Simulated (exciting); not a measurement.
# A series of single points on ThGe

System: ThGe (Fm-3m, 2 atoms in the cell).
Method: Kohn-Sham DFT of a periodic cell, PBEsol, all-electron LAPW+lo, shipped species files, no spin polarisation (exciting sodium).

The 6 runs differ only in the geometry, by an even scaling of the cell at fixed fractional positions. The structure derives from an entry of the Crystallography Open Database.

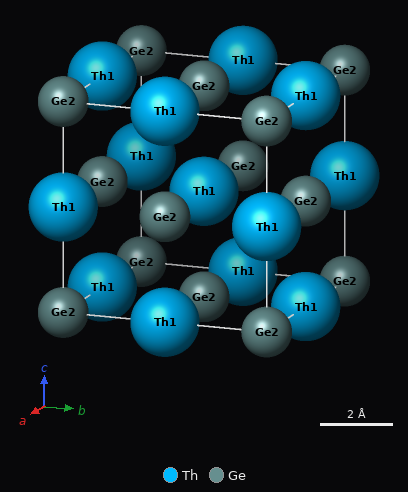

Figure 1. The structure of run 4 (spheres-only view of the cell 4 times as large as that of the calculation, set on its symmetry axes, seen slightly off an axis; atoms are numbered from 1 in the order of the input). An atom can appear more than once, as a periodic image.

### Input of run 4
```
<input>
  <title>ThGe</title>
  <structure speciespath="./" tshift="false">
    <crystal scale="1">
      <basevect>0.000000000000 5.750475244025 5.750475244025</basevect>
      <basevect>5.750475244025 0.000000000000 5.750475244025</basevect>
      <basevect>5.750475244025 5.750475244025 0.000000000000</basevect>
    </crystal>
    <species speciesfile="Th.xml" rmt="2.3">
      <atom coord="0.500000000000 0.500000000000 0.500000000000"/>
    </species>
    <species speciesfile="Ge.xml" rmt="2">
      <atom coord="0.000000000000 0.000000000000 0.000000000000"/>
    </species>
  </structure>
  <groundstate do="fromscratch" ngridk="8 8 8" rgkmax="9" gmaxvr="14" lmaxapw="10" lmaxmat="10" lmaxvr="8" xctype="GGA_PBE_SOL" stype="Fermi Dirac" swidth="0.00183747" nempty="16" ValenceRelativity="iora*" epsengy="1e-05" epspot="1e-05" maxscl="60" outputlevel="normal"/>
</input>
```

Command:
```bash
OMP_NUM_THREADS=1 exciting_smp
```

Run 2 has the same physical settings and fractional positions; its lattice vectors (Å) are:
```
   0.000000    3.002711    3.002711
   3.002711    0.000000    3.002711
   3.002711    3.002711    0.000000
```

### Results, with one run withheld

| run | volume per atom (Å³) | free energy per atom, from the lowest run given (meV) |
| --- | --- | --- |
| 1 | 26.521 | 4.01 |
| 2 | 27.073 | ? |
| 3 | 27.626 | 0.00 |
| 4 | 28.178 | 7.45 |
| 5 | 28.731 | 20.46 |
| 6 | 29.283 | 38.56 |

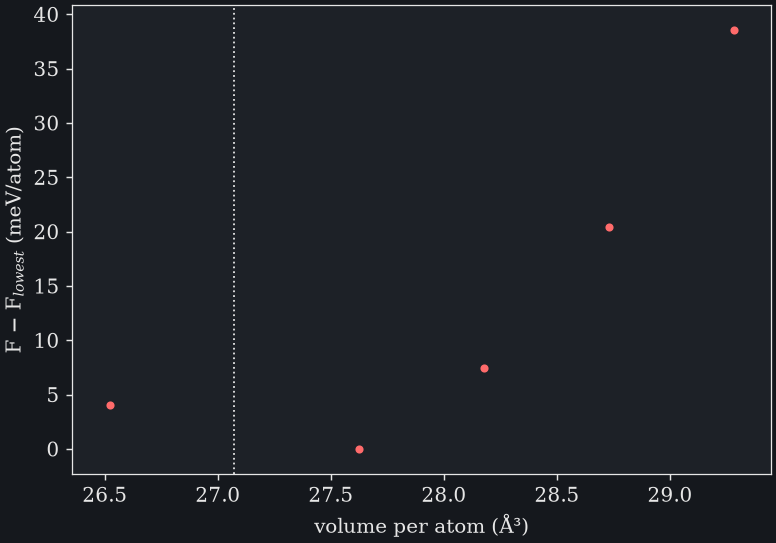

Figure 2. Free energy per atom of the runs given; the dotted line marks run 2.

Estimate the energy of run 2 from the others.

A cubic polynomial in V^(−2/3) (the Birch–Murnaghan form), fitted to the 5 runs given, misses them by at most 0.01 meV per atom. With x = V^(−2/3) − 0.10834 Å⁻², it reads F = 5.0802 − 6275 x + 1.4787e+06 x² − 3.3128e+06 x³ (meV per atom). At run 2 it gives −1.33 meV per atom, and the run itself gives −1.30. The fit has its minimum at 27.233 Å³ per atom, where V d²F/dV² gives 93 GPa: the bulk modulus at this level, since symmetry fixes the shape and the positions.

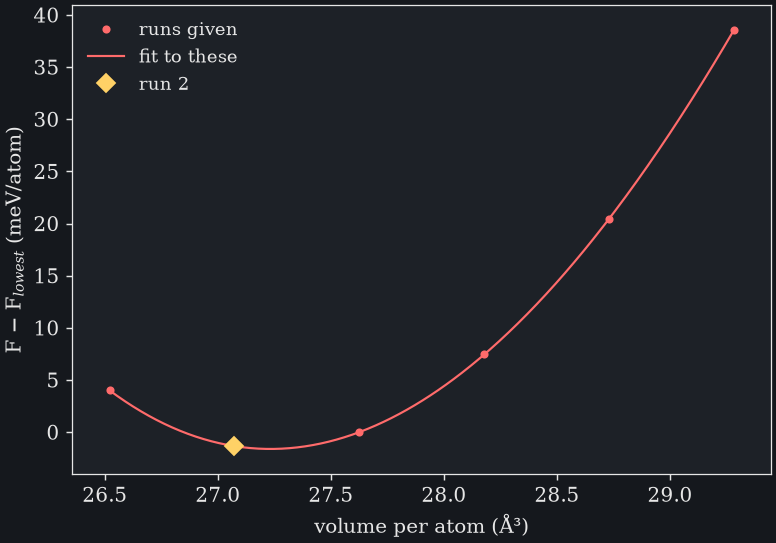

Figure 3. The fit and the withheld run.

### Some lines of the output (run 2)
```
[...]
 DOS at Fermi energy (states/Ha/cell)       :        19.09656639
 Absolute change in total energy   (target) :  0.494881E-03  ( 0.100000E-04)
 Total energy                               :    -28627.59235981
 Fermi energy                               :         0.37323300
 DOS at Fermi energy (states/Ha/cell)       :        19.09656821
 Absolute change in total energy   (target) :  0.119522E-03  ( 0.100000E-04)
 Total energy                               :    -28627.59235130
 DOS at Fermi energy (states/Ha/cell)       :        19.09657594
 Absolute change in total energy   (target) :  0.850897E-05  ( 0.100000E-04)
 Total energy                               :    -28627.59235011
 DOS at Fermi energy (states/Ha/cell)       :        19.09657581
 Absolute change in total energy   (target) :  0.119707E-05  ( 0.100000E-04)
 Total energy                               :    -28627.59235009
 DOS at Fermi energy (states/Ha/cell)       :        19.09657599
```

Notes: Spin–orbit coupling is left out, which matters for Th.

Wall time of the runs with 2 atoms in the input: PBEsol equation of state (5 runs), 4.3 to 6.3 min each; PBEsol single point, 5.3 min. They ran on one thread of Arm Neoverse V1. This isn't a like-for-like benchmark. The hosts were shared with other jobs.
